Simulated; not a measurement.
# C₃H₅ClSi: a spread of methods and bases

Aim: run C₃H₅ClSi under a spread of inputs, and see what each costs and gives.

Program: an electronic-structure code, Gaussian basis. Level of theory: the settings change from run to run. These are calculated values, not measurements.

## 1. The molecule

An earlier PBE0-D4 in a triple-zeta def2 set relaxation fixed the geometry.

SMILES `CC1=C(Cl)[SiH2]1`, 10 atoms, charge 0, spin multiplicity 1.

Atoms are counted from 1 here; the program's logs count them from 0.

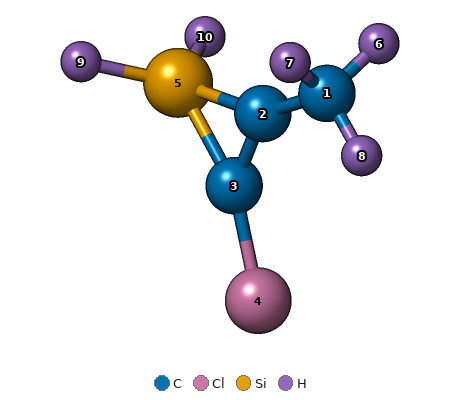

The structure; carbon blue, chlorine pink, silicon amber, hydrogen purple; atoms are numbered from 1 in the order of the file.

## 2. PBE/aug-cc-pVDZ

Set apart from the defaults: relativity set to scalar.

File in.yaml:

```yaml
crystal:
  periodic: [false, false, false]
  atoms:
    - {symbol: C, position_ang: [-1.103433, -0.986270, 0.562302]}
    - {symbol: C, position_ang: [-0.073020, -0.078753, 0.020318]}
    - {symbol: C, position_ang: [0.416384, 0.282292, -1.161016]}
    - {symbol: Cl, position_ang: [0.084495, -0.146700, -2.779049]}
    - {symbol: Si, position_ang: [1.262408, 1.161684, 0.158702]}
    - {symbol: H, position_ang: [-0.654548, -1.709562, 1.247908]}
    - {symbol: H, position_ang: [-1.844555, -0.423941, 1.136239]}
    - {symbol: H, position_ang: [-1.616214, -1.529694, -0.234796]}
    - {symbol: H, position_ang: [0.979306, 2.587512, 0.458058]}
    - {symbol: H, position_ang: [2.632277, 0.792330, 0.594334]}
basis:
  gaussian: {orbitals: aug-cc-pVDZ}
hamiltonian: {xc: {name: PBE}, pseudopotentials: {relativity: scalar}}
```

The run is started by

```
$ dft run in.yaml --threads 4 --pin off --events-out ev --progress --plain --max-ram 10444MiB
```

Standard output:

```text
Functional definition: PBE
  name "PBE"
  cite "Perdew, Burke & Ernzerhof, Phys. Rev. Lett. 77, 3865 (1996) doi:10.1103/PhysRevLett.77.3865"
  parent pbe
  parameter kappa = 0.804
  parameter beta = 0.06672455060314922
  exchange = pbe_x(kappa = kappa, mu = beta*pi^2/3)
  correlation = pbe_c(beta = beta)
1662 factors; their error is unknown
mean field evaluation 1: about -23604.1739 eV, gradient 9.5e1 eV
mean field evaluation 2: about -23397.9055 eV, gradient 2.3e2 eV
mean field evaluation 4: about -23625.1679 eV, gradient 3.0e1 eV
mean field evaluation 8: about -23627.5970 eV, gradient 1.0e-1 eV
mean field evaluation 16: about -23627.5321 eV, gradient 2.0e-4 eV
mean field -23627.53206339 eV, -868.2957880131 hartree, gradient 5.3e-5 eV, S^2 0.000000; 0 other end points of the search recorded, 0 dependent functions left out
reference -23627.53215750 eV, -868.2957914715 hartree; 27, 27 occupied and 141, 141 virtual orbitals, 1662 factors
Total energy: -23627.53215750 eV, -868.2957914715 hartree
Relativity: scalar
```

Wall time 2 s (4 threads of Intel Xeon Platinum 8488C, shared host).

## 3. SVWN5/def2-mTZVP

This run has charge +1, multiplicity 2, restricted open-shell orbitals, a point charge of 2.00 e beside it, the search for lower states set to light.

in.yaml, as its differences from that of step 2:

```diff
@@ -14,3 +14,7 @@
 basis:
-  gaussian: {orbitals: aug-cc-pVDZ}
-hamiltonian: {xc: {name: PBE}, pseudopotentials: {relativity: scalar}}
+  gaussian: {orbitals: def2-mTZVP, point_charges: [{charge: 2.00, position_ang: [6.110, -0.475, 0.137]}]}
+total_charge: 1
+magnetization: {spin_polarized: false, initial_magnetization: 1}
+hamiltonian: {xc: {name: SVWN5}}
+scf: {lower_state_search: light}
+output: {forces: true}
```

Launched as before.

Standard output, shortened:

```text
Functional definition: SVWN5
  name "SVWN5"
  cite "Dirac, Proc. Camb. Phil. Soc. 26, 376 (1930) doi:10.1017/S0305004100016108"
  cite "Slater, Phys. Rev. 81, 385 (1951) doi:10.1103/PhysRev.81.385"
  cite "Vosko, Wilk & Nusair, Can. J. Phys. 58, 1200 (1980) doi:10.1139/p80-159"
[...]
1215 factors; their error is unknown
[...]
mean field -23476.88235802 eV, -862.7595134547 hartree, gradient 4.9e-6 eV, S^2 0.750000; 8 other end points of the search recorded, 0 dependent functions left out
[...]
reference -23476.88239759 eV, -862.7595149090 hartree; 27, 26 occupied and 89, 90 virtual orbitals, 1215 factors
Total energy: -23476.88239759 eV, -862.7595149090 hartree
Atom 0 at    -1.103433    -0.986270     0.562302 Å, force     1.420843     0.627273    -1.548210 eV/Å
Atom 1 at    -0.073020    -0.078753     0.020318 Å, force    -2.513471    -1.779540     2.568358 eV/Å
Atom 2 at     0.416384     0.282292    -1.161016 Å, force     0.598650     0.126450    -3.458779 eV/Å
Atom 3 at     0.084495    -0.146700    -2.779049 Å, force     0.033669     0.291663     0.928032 eV/Å
Atom 4 at     1.262408     1.161684     0.158702 Å, force     0.181170     0.836413     0.464518 eV/Å
Atom 5 at    -0.654548    -1.709562     1.247908 Å, force     0.064094    -0.205703     0.640140 eV/Å
Atom 6 at    -1.844555    -0.423941     1.136239 Å, force    -0.331253     0.358293     0.603243 eV/Å
Atom 7 at    -1.616214    -1.529694    -0.234796 Å, force    -0.195628    -0.109584    -0.224637 eV/Å
Atom 8 at     0.979306     2.587512     0.458058 Å, force    -0.142886     0.239739    -0.057803 eV/Å
Atom 9 at     2.632277     0.792330     0.594334 Å, force     0.380400    -0.313158     0.021016 eV/Å
Dipole moment:    -0.653932    -0.021658     0.353025 e Å
```

Wall time 3.7 s (4 threads of Intel Xeon Platinum 8488C, shared host).

Largest force 4.010 eV/Å.

## 4. HF/aug-cc-pVDZ

Set apart from the defaults: charge +1, multiplicity 2, density fitting with def2-universal-jkfit, high accuracy.

in.yaml, as its differences from that of step 3:

```diff
@@ -14,7 +14,6 @@
 basis:
-  gaussian: {orbitals: def2-mTZVP, point_charges: [{charge: 2.00, position_ang: [6.110, -0.475, 0.137]}]}
+  gaussian: {orbitals: aug-cc-pVDZ, fitting: {mean_field: def2-universal-jkfit}}
 total_charge: 1
-magnetization: {spin_polarized: false, initial_magnetization: 1}
-hamiltonian: {xc: {name: SVWN5}}
-scf: {lower_state_search: light}
-output: {forces: true}
+magnetization: {spin_polarized: true, initial_magnetization: 1}
+hamiltonian: {xc: {name: HF}}
+accuracy: high
```

Launched as before.

Standard output:

```text
Functional definition: HF
  name "HF"
  cite "Fock, Z. Phys. 61, 126 (1930) doi:10.1007/BF01340294"
  parent pbe
  exchange = exact_x
  correlation = 0
571 factors; integrals over basis functions are off by at most 3.4e-1 eV
mean field evaluation 1: about -23518.2882 eV, gradient 3.3e1 eV
mean field evaluation 2: about -23522.9460 eV, gradient 2.3e1 eV
mean field evaluation 4: about -23526.0781 eV, gradient 2.2e0 eV
mean field evaluation 8: about -23526.2072 eV, gradient 5.2e-3 eV
mean field evaluation 16: about -23526.0599 eV, gradient 5.1e-1 eV
mean field evaluation 32: about -23523.4902 eV, gradient 1.4e1 eV
mean field evaluation 64: about -23525.6472 eV, gradient 1.7e0 eV
mean field evaluation 96: about -23522.2880 eV, gradient 3.8e0 eV
mean field evaluation 128: about -23519.7164 eV, gradient 1.0e1 eV
mean field -23526.20718993 eV, -864.5721675940 hartree, gradient 1.8e-8 eV, S^2 0.762239; 3 other end points of the search recorded, 0 dependent functions left out
reference -23526.20718993 eV, -864.5721675940 hartree; 27, 26 occupied and 141, 142 virtual orbitals, 571 factors
Total energy: -23526.20718993 eV, -864.5721675940 hartree
```

It took 13 s on 4 threads of Intel Xeon Platinum 8488C, shared host.

⟨S²⟩ 0.762.

## 5. wB97X-V/STO-3G

Options: charge +1, multiplicity 2, atoms shaken by 0.03 Å.

File in.yaml:

```yaml
crystal:
  periodic: [false, false, false]
  atoms:
    - {symbol: C, position_ang: [-1.098117, -0.991359, 0.563594]}
    - {symbol: C, position_ang: [-0.094316, -0.098042, 0.046406]}
    - {symbol: C, position_ang: [0.416921, 0.261468, -1.144094]}
    - {symbol: Cl, position_ang: [0.113035, -0.152143, -2.773415]}
    - {symbol: Si, position_ang: [1.311991, 1.182473, 0.165933]}
    - {symbol: H, position_ang: [-0.642198, -1.683043, 1.272573]}
    - {symbol: H, position_ang: [-1.864990, -0.458283, 1.128737]}
    - {symbol: H, position_ang: [-1.592926, -1.562379, -0.276802]}
    - {symbol: H, position_ang: [0.999591, 2.585078, 0.504411]}
    - {symbol: H, position_ang: [2.624662, 0.750794, 0.574574]}
basis:
  gaussian: {orbitals: STO-3G}
total_charge: 1
magnetization: {spin_polarized: true, initial_magnetization: 1}
hamiltonian: {xc: {name: wB97X-V}}
```

The command is unchanged.

Standard output, shortened:

```text
Functional definition: wB97X-V
  name "wB97X-V"
  cite "Mardirossian & Head-Gordon, Phys. Chem. Chem. Phys. 16, 9904 (2014) doi:10.1039/C3CP54374A"
  cite "Becke, J. Chem. Phys. 107, 8554 (1997) doi:10.1063/1.475007"
  cite "Vydrov & Van Voorhis, J. Chem. Phys. 133, 244103 (2010) doi:10.1063/1.3521275"
[...]
      + integral(e_c_pw_opposite_spin*poly(b97_u_opposite, cos0, cos1)) + vv10(b, c)
470 factors; integrals over basis functions are off by at most 2.9e-5 eV
184 factors; integrals over basis functions are off by at most 2.4e-6 eV
[...]
mean field -23313.74473790 eV, -856.7643164941 hartree, gradient 8.9e-6 eV, S^2 0.753216; 4 other end points of the search recorded, 0 dependent functions left out
reference -23313.74473670 eV, -856.7643164499 hartree; 27, 26 occupied and 11, 12 virtual orbitals, 470 factors
Total energy: -23313.74473670 eV, -856.7643164499 hartree
```

Run time: 4.2 s. Hardware: 4 threads of Intel Xeon Platinum 8488C, shared host.

⟨S²⟩ 0.753.

## 6. r2SCAN0/cc-pVDZ

Set apart from the defaults: atoms shaken by 0.15 Å.

File in.yaml:

```yaml
crystal:
  periodic: [false, false, false]
  atoms:
    - {symbol: C, position_ang: [-1.108378, -1.055586, 0.608844]}
    - {symbol: C, position_ang: [-0.123215, 0.016936, 0.002861]}
    - {symbol: C, position_ang: [0.264430, 0.167216, -0.934260]}
    - {symbol: Cl, position_ang: [0.069475, -0.048230, -2.775231]}
    - {symbol: Si, position_ang: [1.222681, 1.256564, -0.097551]}
    - {symbol: H, position_ang: [-0.590496, -1.706815, 1.255675]}
    - {symbol: H, position_ang: [-2.163262, -0.585589, 1.332390]}
    - {symbol: H, position_ang: [-1.295099, -1.376309, -0.190664]}
    - {symbol: H, position_ang: [1.037159, 2.571704, 0.686192]}
    - {symbol: H, position_ang: [2.503174, 1.080532, 0.697577]}
basis:
  gaussian: {orbitals: cc-pVDZ}
hamiltonian: {xc: {name: r2SCAN0}}
output: {forces: true}
```

Launched as before.

Standard output, shortened:

```text
Functional definition: r2SCAN0
  name "r2SCAN0"
  cite "Bursch, Neugebauer, Ehlert & Grimme, J. Chem. Phys. 156, 134105 (2022) doi:10.1063/5.0086040"
  cite "Furness, Kaplan, Ning, Perdew & Sun, J. Phys. Chem. Lett. 11, 8208 (2020) doi:10.1021/acs.jpclett.0c02405"
  cite "Furness, Kaplan, Ning, Perdew & Sun, J. Phys. Chem. Lett. 11, 9248 (2020) doi:10.1021/acs.jpclett.0c03077"
  parent r2scan
[...]
989 factors; integrals over basis functions are off by at most 1.1e-3 eV
[...]
mean field -23578.31464482 eV, -866.4870812416 hartree, gradient 3.3e-5 eV, S^2 0.000000; 0 other end points of the search recorded, 0 dependent functions left out
[...]
reference -23578.31465305 eV, -866.4870815439 hartree; 27, 27 occupied and 76, 76 virtual orbitals, 989 factors
Total energy: -23578.31465305 eV, -866.4870815439 hartree
Atom 0 at    -1.108378    -1.055586     0.608844 Å, force     0.723427     9.335298    12.994450 eV/Å
Atom 1 at    -0.123215     0.016936     0.002861 Å, force   -18.254730    -9.500307    41.045631 eV/Å
Atom 2 at     0.264430     0.167216    -0.934260 Å, force    15.404559     6.739243   -43.189236 eV/Å
Atom 3 at     0.069475    -0.048230    -2.775231 Å, force    -0.382655    -0.690586     0.842458 eV/Å
Atom 4 at     1.222681     1.256564    -0.097551 Å, force     3.714358     4.087531     4.374146 eV/Å
Atom 5 at    -0.590496    -1.706815     1.255675 Å, force     0.745247    -0.878771     0.808628 eV/Å
Atom 6 at    -2.163262    -0.585589     1.332390 Å, force     3.604032    -1.394231    -2.773307 eV/Å
Atom 7 at    -1.295099    -1.376309    -0.190664 Å, force    -4.443795    -6.304660   -12.107731 eV/Å
Atom 8 at     1.037159     2.571704     0.686192 Å, force    -1.057925    -0.257639    -1.216750 eV/Å
Atom 9 at     2.503174     1.080532     0.697577 Å, force    -0.052517    -1.135878    -0.778288 eV/Å
Dipole moment:    -0.108780    -0.106070     0.430808 e Å
```

It took 2.4 s on 4 threads of Intel Xeon Platinum 8488C, shared host.

Largest force 46.347 eV/Å, dipole 2.19 D.

(Continued in part 2 of 2.)
